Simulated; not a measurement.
# Charge state −1 of Sb_C in SiC (P6_3mc), part 2 of 2

Aim: the structure, spin and electronic states of Sb_C in SiC (P6_3mc) with charge −1. The model is a cell of 108 host atoms with 1 C taken out and 1 Sb put in.

Plane-wave PAW DFT, r2SCAN; relaxation and single points of a defect supercell at fixed charge in a uniform background.

So far: The starting structure; Relaxation, r2SCAN.

**2. Relaxation, r2SCAN (continued)**

Level of this step: plane-wave PAW DFT, r2SCAN; relaxation of all atoms of a defect supercell at fixed charge in a uniform background; PAW set soft_1.

Relaxation path:

```
step  energy less that of the first step (eV)  largest force component (eV/Å)
   1                                   0.0000                         23.5424
   2                                 -12.1115                          8.9157
   3                                 -17.6324                          1.9828
   4                                 -17.7810                          1.4837
   5                                 -17.9895                          0.2877
   6                                 -18.0145                          0.0464
   7                                 -18.0154                          0.0353
   8                                 -18.0157                          0.0268
   9                                 -18.0158                          0.0080
  10                                 -18.0158                          0.0080
```

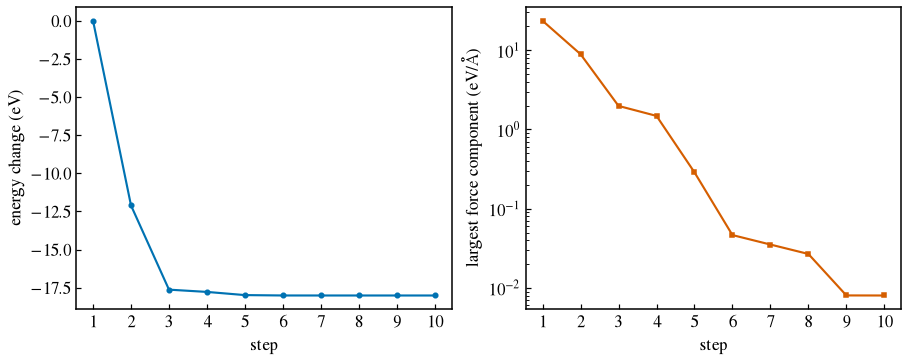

Energy and largest force along the relaxation.

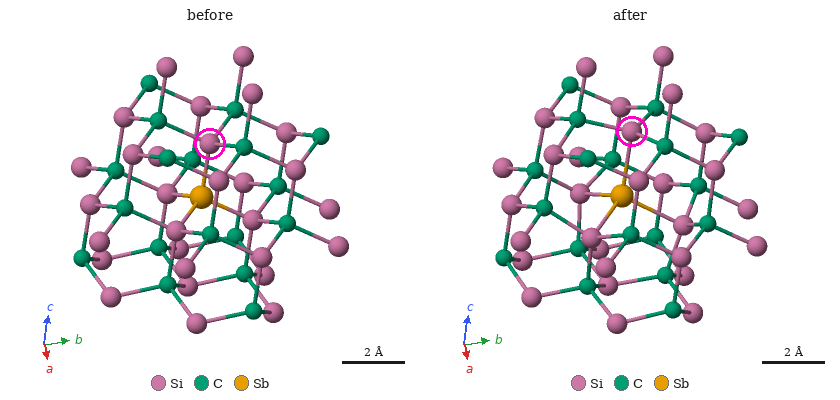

Before and after: the atoms that start within 5 Å of the centre. Si51, which moves most, is ringed if it is among them.

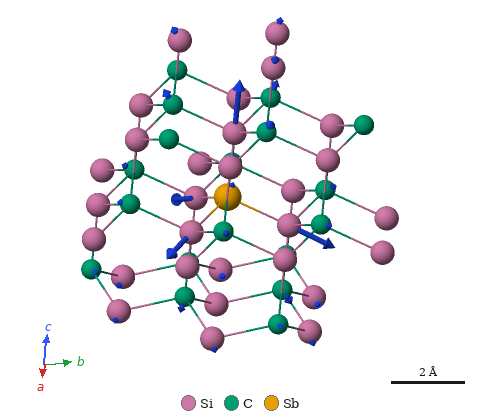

Displacements in the relaxation from the typed sites near the centre, exaggerated, the mean shift taken out; the longest in the cell stands for 0.47 Å.

The atoms that moved most (Å, from the sites as typed, ahead of the random displacement, the mean shift of all atoms taken out):

```
 atom      dx      dy      dz  length
 Si51   0.008  -0.002   0.468   0.468
 Si53  -0.341  -0.194  -0.152   0.421
Si101  -0.005   0.392  -0.152   0.420
 Si89   0.299  -0.174  -0.147   0.376
  C93   0.062   0.028   0.092   0.114
  C45   0.009  -0.064   0.092   0.112
  C56  -0.067  -0.016  -0.088   0.112
  C57  -0.042   0.027   0.099   0.111
```

The largest force component ends at 0.0080 eV/Å, within the tolerance of 0.02 eV/Å. The energy fell by 18.02 eV, counted from the randomly displaced start.

Neighbours of Sb59 at the end:

```
 atom  distance (Å)
 Si89         2.302
 Si53         2.308
Si101         2.309
 Si51         2.315
  C71         3.118
  C23         3.119
 C107         3.137
  C57         3.139
  C11         3.139
  C95         3.152
  C47         3.153
  C45         3.165
  C93         3.168
```

**3. Single point**

Defect states can disperse in a cell of this size, so the energy is taken again at a 2×2×2 shifted mesh, on the relaxed structure. This run also reports how far each state near the gap is spread, and the spin density at the nuclei.

The sampling is now a 2×2×2 shifted mesh.

Contents of qm1_M2.point/input.yaml:

```yaml
crystal:
  checkpoint: "../qm1_M2.relax.run"
  host: checkpoint
total_charge: -1
basis:
  ecutwfc: 500
  xc_grid: 2
hamiltonian:
  xc: r2scan
  pseudopotentials: { kind: paw, paw: { folder: soft_1 } }
kpoints:
  mp_grid: { grid: [2, 2, 2], shift: [0.5, 0.5, 0.5] }
magnetization:
  spin_polarized: true
  initial_magnetization: 2
  spin_locking: { lock_magnetization: hard }
scf:
  occupations: { method: fermi_dirac, width: 0.01 }
  max_iter: 80
output:
  forces: true
  eigenvalues: true
  charged_corrections:
    epsilon: [7.09, 7.09, 7.35]
    static_epsilon: [10.43, 10.43, 10.95]
    defect_position: [0.555556, 0.444444, 0.541528]
  eigenstates: { localisation: true }
  populations: true
  efg: {}
checkpoint:
  read: "../qm1_M2.relax.run"
  write: "../qm1_M2.point.run"
  compress: false
  write_wavefunctions: false
  write_every: 100000
```

Run with:

```bash
> dft run input.yaml --threads 4 --pin off --max-ram 15073MiB --backend cpu --events-out ev --progress --plain --runs-dir out
```

Numbers of over 12 decimals in the logs are rounded to 6 here.

What it wrote:

```text
[...]
crystal.checkpoint: the structure is that of <dir>, a `relax` run, at its step 10: its result, under r2scan at a charge of -1 e; 108 atoms read, 0 with a starting moment; crystal.structure_sha256 for this input is
Sb: output.efg is read without spin–orbit coupling, which moves field gradients at and beside such atoms by some per cent and up to a factor of two; PAW files take it under magnetization.noncollinear and magnetization.spin_orbit
[...]
Crystal: 108 atoms, lattice volume = 1116.095 Å³
Basis set: ecut = 500 eV, 28399 PW (Γ), exchange–correlation on 144×144×240 points (8 copies of the dense FFT grid, shifted against one another)
Bands: 331, of which v1, the nominal top of the filled ones, is band 222 counted from 1 (221 counted from 0)
Symmetry: 1 space group operations
[...]
k-points: 4 of 8 (time reversal used)
[...]
Stability of the state it starts from, as read at its close in the collinear treatment: not read, because the mixer in use, unlike msr1, does not test its closes by its own steps (another_mixer); its run was given moments
Starting moments: Σ|m| = 2 μB on 108 of 108 sites; this step starts from the density that it was given
[...]
SCF iter  11: F=-54358.347447 eV  HF=-54358.347447 eV  |F-HF|=2.77e-9  |Δ(HF+E_count)|=   3.14e-9  Δρ=7.09e-7 (↑7.09e-7 ↓6.57e-7)  dr2=1.85e-8  dr2_τ=4.96e-11  dr2_m=2.10e-10  M=2.000 μB ∫|m|=2.105 μB  ethr=1.09e-11  ⟨swp⟩=3.0  Hψ=5767  notcnv=0
SCF 1 converged in 11 iterations: F = -54358.347447 eV  dr2 = 1.85e-8
[...]
this state was not tested for a lower state beside it, because the mixer in use, unlike msr1, does not test its closes by its own steps (another_mixer; see scf.mixing.algorithm and scf.lower_state_search)
SCF converged after 11 iterations
Magnetization: 2.0000 μB (223.0000 up, 221.0000 down)
Absolute magnetization: 2.1090 μB (∫|ρ↑−ρ↓|, with the PAW one-centre terms)
[...]
Per-site moments (μB) at R_I (Å): [(0.00265188, 0.775429), (0.00380223, 0.767823), (0.00566258, 0.775110), [... 105 left out ...]
Free energy (F): -54358.347447 eV
[...]
Internal energy: -54358.347440 eV  (E = F + TS)
E sigma→0 (E₀):  -54358.347444 eV
Entropy (-TS):   -0.000007 eV (-0.000 meV/atom)
Fermi energy:    12.296136 (↑ 12.509087, ↓ 11.173518) eV
[...]
--- Forces (eV/Å), atoms counted from 1 ---
  atom   1  Si     0.02156164    -0.00616193     0.07199311
  atom   2  Si    -0.08403235     0.06794231     0.04877754
  [... 8 atoms left out ...]
  atom  11  C     -0.13933103    -0.03536761    -0.05913638
  [... 11 atoms left out ...]
  atom  23  C     -0.05441223     0.07742432    -0.02748424
  [... 23 atoms left out ...]
  atom  47  C     -0.00993586     0.05490443    -0.00263610
  [... 3 atoms left out ...]
  atom  51  Si     0.04413740    -0.02147087    -0.00099000
  [... 1 atom left out ...]
  atom  53  Si     0.16268701     0.12917345     0.01411523
  [... 5 atoms left out ...]
  atom  59  Sb     0.01428989     0.00269860     0.00951020
  [... 29 atoms left out ...]
  atom  89  Si     0.12972779    -0.08284171     0.03544595
  [... 5 atoms left out ...]
  atom  95  C     -0.04980090    -0.01284273    -0.02249875
  [... 5 atoms left out ...]
  atom 101  Si    -0.02821375    -0.22296995     0.01058069
  [... 5 atoms left out ...]
  atom 107  C     -0.02989395     0.16216209    -0.06272929
  [... 1 atom left out ...]
  max |Σ_I F_I| component: 4.01e-2 eV/Å
--- PAW observables at the nuclei: V_zz in 10²¹ V/m², potentials from the cell's mean, atoms counted from 1 ---
  [... 20 lines on atoms farther from the defect left out ...]
  atom  11  C  V_zz =    -1.193058   η = 0.8312   by run symmetry: allowed
            electrostatic potential = -418.856482 V   contact ρ = 865.655531 e/Å³   contact ρ_s (e/Å³): all electrons +0.163701, valence +0.152583
  [... 22 lines on atoms farther from the defect left out ...]
  atom  23  C  V_zz =    -1.146344   η = 0.7161   by run symmetry: allowed
[...]
atom  47  C  V_zz =    -1.084883   η = 0.7062   by run symmetry: allowed
[...]
atom  51  Si V_zz =    +1.793947   η = 0.0484   by run symmetry: allowed
[...]
atom  53  Si V_zz =    +1.348133   η = 0.0998   by run symmetry: allowed
[...]
atom  59  Sb V_zz =    +0.747141   η = 0.8691   by run symmetry: allowed
[...]
atom  89  Si V_zz =    +1.035777   η = 0.2042   by run symmetry: allowed
[...]
atom  95  C  V_zz =    -1.087387   η = 0.7287   by run symmetry: allowed
[...]
atom 101  Si V_zz =    +1.320542   η = 0.0897   by run symmetry: allowed
[...]
atom 107  C  V_zz =    -1.196485   η = 0.8368   by run symmetry: allowed
[...]
F Makov-Payne    = n/a  (the rows are of the electrons' constant alone; dft place-levels tells what screens the charge)
[...]
--- Band table (eV; the first three rows and the last of 8) ---
[...]
[... further k-points left out ...]
--- Löwdin populations: 108 sites ---
  site symbol       q [e]    m [muB]
     0     Si      2.9420     0.0121
     1     Si      2.9414     0.0163
  [... 8 atoms left out ...]
    10      C      4.9819     0.0071
  [... 11 atoms left out ...]
    22      C      4.9840     0.0132
  [... 23 atoms left out ...]
    46      C      4.9833     0.0117
  [... 3 atoms left out ...]
    50     Si      3.2003     0.0775
  [... 1 atom left out ...]
    52     Si      3.2084     0.0554
  [... 5 atoms left out ...]
    58     Sb     14.6765     0.0221
  [... 29 atoms left out ...]
    88     Si      3.2123     0.0512
  [... 5 atoms left out ...]
    94      C      4.9834     0.0115
  [... 5 atoms left out ...]
   100     Si      3.2095     0.0573
  [... 5 atoms left out ...]
   106      C      4.9819     0.0071
  [... 1 atom left out ...]
  spilling = 0.010717 (of n_electrons = 444.000000)
```

It took 8.3 min on 4 threads of Arm Neoverse V1, shared host; peak memory 9.3 GiB; 32 min of CPU time.

Under r2SCAN at a 2×2×2 shifted mesh the largest force component on this structure is 0.22 eV/Å, so it isn't at rest in these settings.

States next to the filling edge at the first k-point, on the run's own zero (eigenstates.tsv). The participation number counts the atoms that a state is spread over, of 108; bands count from 0.

```
spin  band  energy (eV)  occupation  participation  largest share on  share
down   215        9.057        1.00           68.0               C12   0.04
down   216        9.154        1.00           65.6               C43   0.04
down   217        9.256        1.00           71.6               C24   0.03
down   218        9.393        1.00           35.3              Sb59   0.11
down   219        9.662        1.00           21.7              Sb59   0.15
down   220        9.836        1.00           14.6              Sb59   0.18
down   221       12.279        0.00           63.8              Si51   0.04
down   222       12.511        0.00           98.6              Si88   0.02
down   223       12.727        0.00           74.6              Si76   0.03
down   224       12.826        0.00           96.9              Si75   0.02
down   225       13.037        0.00           97.4              Si75   0.02
  up   217        9.240        1.00           71.6               C24   0.03
  up   218        9.372        1.00           37.5              Sb59   0.11
  up   219        9.641        1.00           22.4              Sb59   0.15
  up   220        9.808        1.00           15.0              Sb59   0.18
  up   221       12.027        1.00           54.5              Si51   0.05
  up   222       12.411        1.00           98.3              Si88   0.02
  up   223       12.639        0.00           72.2              Si64   0.03
  up   224       12.725        0.00           97.5              Si75   0.02
  up   225       12.941        0.00           92.4             Si101   0.02
  up   226       13.300        0.00           42.3              Si51   0.09
  up   227       13.382        0.00           70.3              Si89   0.05
```

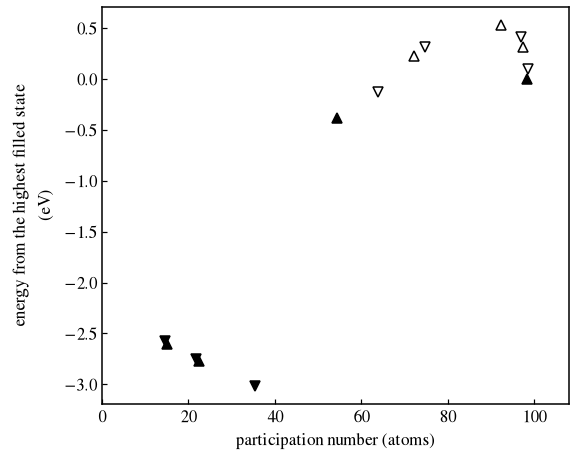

States next to the filling edge at the first k-point: energy against spread. Filled marks are occupied, open marks empty; triangles up and down are the spins.

Under r2SCAN at the first k-point of a 2×2×2 shifted mesh, the highest filled state is spin up, spread over 98 of 108 atoms, and the lowest empty one, 0.13 eV below it, is spin down, spread over 64 of 108 atoms.

Löwdin populations of the atoms near the centre, and their excess over far atoms of the same element, which can also hold differences between inequivalent host sites (the log counts sites from 0):

```
 atom  distance from the centre (Å)  electrons  excess
 Sb59                          0.05     14.676       -
 Si89                          2.26      3.212   0.262
 Si53                          2.30      3.208   0.258
Si101                          2.31      3.209   0.259
 Si51                          2.36      3.200   0.250
  C47                          3.13      4.983  -0.005
  C95                          3.13      4.983  -0.005
  C11                          3.13      4.982  -0.006
```

The atoms' spheres hold 0.42 of the 2 μB, none over 0.02 μB.

Isotropic hyperfine couplings from the contact spin densities (Fermi contact term with core polarisation, no dipolar part), the largest:

```
atom  isotope  distance from the centre (Å)  contact spin density (e/Å³)  A (MHz)
Sb59    121Sb                          0.05                         4.47    356.7
 C71      13C                          3.14                        0.276     22.9
 C23      13C                          3.14                        0.272     22.6
Si50     29Si                          3.16                        0.336    -22.1
Si51     29Si                          2.36                        0.300    -19.8
 C81      13C                          4.37                        0.229     19.1
C105      13C                          4.36                        0.227     18.9
  C9      13C                          4.35                        0.223     18.6
 C47      13C                          3.13                        0.221     18.4
 C95      13C                          3.13                        0.219     18.3
```

From the caveats of place-levels on the r2SCAN run of this state at a 2×2×2 shifted mesh, each cut to its opening words:

- charge −1 (2 μB): it parts from the run at its places by a charge that spreads by about 3.8 Å along one vector (1.4 Å or more is wide), by its potential at epsilon [7.09, 7.09, [...]
- charge −1 (2 μB): its alignment with the host at atomic sites is doubtful: the mean over the far sites moves by -0.1414 eV from their farther parts to their nearer, more than [...]
- charge −1 (2 μB): its sublattices stand up to 0.0506 Å off the host's, which by the two runs' forces adds about +0.02 eV to its energy against the host's, and moves the band [...]
- charge −1 (2 μB): its moments are held at its close (magnetization.spin_locking), by a field of 0.117 eV a Bohr magneton, and its energy and levels are of the state that this [...]
- charge −1 (2 μB): flagged: stability check not made

**4. Outcome**

| Property | Result |
| --- | --- |
| charge | −1 |
| total moment | 2.00 μB, locked in the input |
| energy over the lowest state of this charge, uncorrected | 0.13 eV |
| energy gained in the first finished relaxation of this state as set up | 18.02 eV, from the randomly displaced start |
| largest displacement from the ideal sites | 0.47 Å |
| neighbours of Sb59 | Si 2.30, Si 2.31, Si 2.31, Si 2.31, C 3.12, C 3.12, C 3.14, C 3.14, C 3.14, C 3.15, C 3.15, C 3.17, C 3.17 Å |
| move of Sb59 off its site | 0.05 Å |
| highest filled state at the first k-point | spin up, spread over 98 of 108 atoms |
| lowest empty state at the first k-point | 0.13 eV below it, spin down, spread over 64 of 108 atoms |

At charge −1 the cell relaxes by 18.02 eV from its start (a figure that depends in part on that start) in its first finished relaxation; after the last one (r2SCAN) atoms stand up to 0.47 Å from the ideal sites; at the first k-point the highest filled state is spread over 98 of 108 atoms and the lowest empty one lies 0.13 eV below it. place-levels (r2SCAN) holds charge −1 at 0 μB (lowest) and 2 μB (0.09 eV over the lowest), and puts (0/−1) at 2.49 eV (with band filling) above the valence top, with a gap of 2.37 eV. Another run of this charge, with another spin or start, lies 0.13 eV lower under r2SCAN at a 2×2×2 shifted mesh, a margin that sampling or further relaxation can turn. The energy fell by 18.016 eV from the randomly displaced start; against the sites as typed, Si51 ends farthest off, by 0.47 Å, once the mean shift is taken out. Under r2SCAN the spin or a carrier reads as spread out; as far as it is, those hyperfine couplings shrink as the cell grows and aren't those of a centre alone. Limits: r2SCAN makes the gap too small and tends to spread out bound carriers; spin–orbit coupling, which can matter with heavy atoms, is left out; force components of up to 0.22 eV/Å remain in a run at the final settings.

[Logs are printed without paths, hosts, clocks, repeated set-up lines and the standing remarks that a program may print on its own settings, such as how far it seeks lower states.]

[Hosts, paths, dates, database ids (printed as entryN), source tags and the programs' standing remarks are cut or masked in the printed files.]

[A defect's name tells the site on which it was built; relaxed atoms can leave that site.]

[For some hosts the program warned that the k-mesh of the response run may be too coarse for force constants and the static dielectric constant; such warnings are not shown here.]
